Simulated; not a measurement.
# C3H5ClF2: inputs that go wrong

3 inputs were typed for C3H5ClF2. Each is run as it stands; the log then has to tell whether the result can be used.

Program: an electronic-structure code, Gaussian basis. Level of theory: the settings change from run to run. These are calculated values, not measurements.

**1. The molecule**

The geometry comes from an earlier relaxation with PBE0-D4 in a triple-zeta def2 set; it is a stationary point, not always the lowest conformer.

SMILES `FCC(Cl)CF`, 11 atoms, charge 0, spin multiplicity 1.

Atoms are counted from 1 here; the program's logs count them from 0.

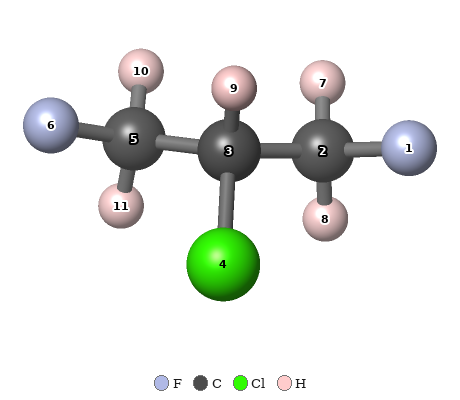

The geometry (fluorine light blue, carbon dark grey, chlorine green, hydrogen pink); atoms are numbered from 1 in the order of the file.

Geometry (Å):

```xyz
11
charge 0, multiplicity 1
F     0.0322   -1.9634    1.4202
C     0.3011   -1.2161    0.3015
C    -0.3050    0.1611    0.4268
Cl   -2.0833    0.0531    0.4648
C     0.1418    1.0561   -0.7042
F    -0.2702    2.3466   -0.4875
H     1.3897   -1.1289    0.2075
H    -0.0991   -1.7423   -0.5698
H    -0.0065    0.6036    1.3793
H     1.2364    1.0560   -0.7595
H    -0.2716    0.7172   -1.6584
```

**2. Try 1**

in.yaml

```yaml
crystal:
  periodic: [false, false, false]
  atoms:
    - {symbol: F, position_ang: [-0.018717, -2.134587, 1.405030]}
    - {symbol: C, position_ang: [0.239019, -1.374206, 0.253038]}
    - {symbol: C, position_ang: [-0.171522, 0.116074, 0.372199]}
    - {symbol: Cl, position_ang: [-2.072811, -0.190619, 0.408295]}
    - {symbol: C, position_ang: [0.069952, 0.958537, -0.501725]}
    - {symbol: F, position_ang: [-0.451450, 2.488058, -0.541648]}
    - {symbol: H, position_ang: [1.317752, -1.130805, 0.283325]}
    - {symbol: H, position_ang: [-0.020933, -1.829787, -0.542888]}
    - {symbol: H, position_ang: [-0.031582, 0.482370, 1.380197]}
    - {symbol: H, position_ang: [1.399527, 1.168328, -0.523471]}
    - {symbol: H, position_ang: [-0.181961, 0.806498, -1.668897]}
basis:
  gaussian: {orbitals: "6-31++G**", point_charges: [{charge: 2.00, position_ang: [4.140, -0.146, -0.815]}]}
hamiltonian: {xc: {name: SVWN5}}
relax: {f_tol: 0.001, max_steps: 3}
output: {forces: true}
```

The run is started by

```console
dft run in.yaml --threads 4 --pin off --events-out ev --progress --plain --max-ram 10444MiB
```

The log of the run:

```text
Functional definition: SVWN5
  name "SVWN5"
  cite "Dirac, Proc. Camb. Phil. Soc. 26, 376 (1930) doi:10.1017/S0305004100016108"
  cite "Slater, Phys. Rev. 81, 385 (1951) doi:10.1103/PhysRev.81.385"
  cite "Vosko, Wilk & Nusair, Can. J. Phys. 58, 1200 (1980) doi:10.1139/p80-159"
  exchange = slater_x
  correlation = vwn5_c
1438 factors; their error is unknown
mean field evaluation 1: about -20989.4531 eV, gradient 1.2e2 eV
mean field evaluation 2: about -20581.5603 eV, gradient 4.2e2 eV
mean field evaluation 4: about -20993.7570 eV, gradient 1.2e2 eV
mean field evaluation 8: about -21026.8623 eV, gradient 4.6e1 eV
mean field evaluation 16: about -21040.9633 eV, gradient 1.3e0 eV
mean field evaluation 32: about -21040.9020 eV, gradient 1.2e-5 eV
mean field evaluation 64: about -21038.8817 eV, gradient 1.0e1 eV
mean field -21040.90200256 eV, -773.2388865584 hartree, gradient 1.2e-5 eV, S^2 0.000000; 6 other end points of the search recorded, 0 dependent functions left out
the calculation of the forces begins
reference -21040.90206630 eV, -773.2388889007 hartree; 29, 29 occupied and 119, 119 virtual orbitals, 1438 factors
relax step   1: F+E_penalty+E_count = -21040.90200256 eV  Δ(F+E_penalty+E_count) = +0.000e0 eV  max|allowed force component| = 1.363e1 eV/Å  Δτ_max = 0.0000 Å  (216 SCF iters, accepted)
these checks for a lower state are left out or cut short: starts, cluster_reference, orbital_swaps, neighbouring_geometries, increment
1438 factors; their error is unknown
mean field -21044.38566023 eV, -773.3669086164 hartree, gradient 2.0e-5 eV, S^2 0.000000; 0 other end points of the search recorded, 0 dependent functions left out
the calculation of the forces begins
reference -21044.38572250 eV, -773.3669109050 hartree; 29, 29 occupied and 119, 119 virtual orbitals, 1438 factors
relax step   2: F+E_penalty+E_count = -21044.38566023 eV  Δ(F+E_penalty+E_count) = -3.484e0 eV  max|allowed force component| = 6.042e0 eV/Å  Δτ_max = 0.1946 Å  (54 SCF iters, accepted)
these checks for a lower state are left out or cut short: starts, cluster_reference, orbital_swaps, neighbouring_geometries, increment
1438 factors; their error is unknown
mean field evaluation 96: about -21045.4068 eV, gradient 8.8e-6 eV
mean field -21045.40676838 eV, -773.4044336490 hartree, gradient 8.9e-6 eV, S^2 0.000000; 0 other end points of the search recorded, 0 dependent functions left out
the calculation of the forces begins
reference -21045.40683008 eV, -773.4044359163 hartree; 29, 29 occupied and 119, 119 virtual orbitals, 1438 factors
relax step   3: F+E_penalty+E_count = -21045.40676838 eV  Δ(F+E_penalty+E_count) = -1.021e0 eV  max|allowed force component| = 1.619e0 eV/Å  Δτ_max = 0.1998 Å  (62 SCF iters, accepted)
Error: geometry relaxation did not converge after 3 steps: max|allowed force component| = 1.62e0 eV/Å (threshold 1.0e-3). Raise `relax.max_steps` over both its present limit and 3, loosen `relax.f_tol`, or start from a geometry closer to equilibrium. Where this run's directory can be resumed (`checkpoint.write`), a resume goes on for up to `relax.max_steps` more
```

Run time: 2.5 s. Hardware: 4 threads of AMD EPYC 9R45, shared host.

What is wrong: It stopped unconverged. The relaxation is allowed too few steps for its threshold. The start was also shaken off the relaxed geometry, so there is far to go. To mend it, raise relax.max_steps, and remove the point charge.

**3. Try 2**

in.yaml

```yaml
crystal:
  periodic: [false, false, false]
  atoms:
    - {symbol: F, position_ang: [0.032224, -1.963397, 1.420164]}
    - {symbol: C, position_ang: [0.301135, -1.216123, 0.301479]}
    - {symbol: C, position_ang: [-0.305009, 0.161082, 0.426849]}
    - {symbol: Cl, position_ang: [-2.083286, 0.053142, 0.464798]}
    - {symbol: C, position_ang: [0.141754, 1.056081, -0.704169]}
    - {symbol: F, position_ang: [-0.270188, 2.346632, -0.487458]}
    - {symbol: H, position_ang: [1.389661, -1.128945, 0.207461]}
    - {symbol: H, position_ang: [-0.099136, -1.742312, -0.569846]}
    - {symbol: H, position_ang: [-0.006475, 0.603571, 1.379323]}
    - {symbol: H, position_ang: [1.236409, 1.055992, -0.759481]}
    - {symbol: H, position_ang: [-0.271591, 0.717176, -1.658418]}
basis:
  gaussian: {orbitals: def2-TZVPP}
magnetization: {spin_polarized: true, initial_magnetization: 1}
hamiltonian: {xc: {name: B97M-V}}
accuracy: high
```

Same command.

The log of the run:

```text
Error: a molecule whose nuclei and cores have a total charge of 58 cannot have a net charge of 0 together with 1 unpaired electrons
```

It took 0.05 s on 4 threads of AMD EPYC 9R45, shared host.

**Diagnosis.** Refused before any calculation. The number of unpaired electrons doesn't fit the electron count. Fix: make charge and initial_magnetization agree: an even electron count takes an even number of unpaired electrons.

**4. Try 3**

in.yaml

```yaml
crystal:
  periodic: [false, false, false]
  atoms:
    - {symbol: F, position_ang: [0.032224, -1.963397, 1.420164]}
    - {symbol: C, position_ang: [0.301135, -1.216123, 0.301479]}
    - {symbol: C, position_ang: [-0.305009, 0.161082, 0.426849]}
    - {symbol: Cl, position_ang: [-2.083286, 0.053142, 0.464798]}
    - {symbol: C, position_ang: [0.141754, 1.056081, -0.704169]}
    - {symbol: F, position_ang: [-0.270188, 2.346632, -0.487458]}
    - {symbol: H, position_ang: [1.389661, -1.128945, 0.207461]}
    - {symbol: H, position_ang: [-0.099136, -1.742312, -0.569846]}
    - {symbol: H, position_ang: [-0.006475, 0.603571, 1.379323]}
    - {symbol: H, position_ang: [1.236409, 1.055992, -0.759481]}
    - {symbol: H, position_ang: [-0.271591, 0.717176, -1.658418]}
basis:
  gaussian: {orbitals: "6-311G**"}
magnetization: {spin_polarized: true, initial_magnetization: 0}
hamiltonian: {xc: {name: B3LYP}}
scf: {lower_state_search: light}
```

Launched as before.

The log of the run:

```text
Error: <dir> can't be read: No such file or directory (os error 2)
```

Run time: 0.05 s. Hardware: 4 threads of AMD EPYC 9R45, shared host.

What is wrong: The run ended at the input check. It says: «<dir> can't be read: No such file or directory (os error 2)» The basis set isn't in the library under that name. Fix: choose a basis that the program's library holds for every element.

**5. How the tries ended**

```csv
try,level,ended,cause,time
1,SVWN5/6-31++G**,not converged,the relaxation is allowed too few steps for its threshold,2.5 s
2,B97M-V/def2-TZVPP,refused,the number of unpaired electrons doesn't fit the electron count,0.05 s
3,B3LYP/6-311G**,refused,the basis set isn't in the library under that name,0.05 s
```

In words: 1 not converged, 2 refused. A refusal costs next to no computing time.
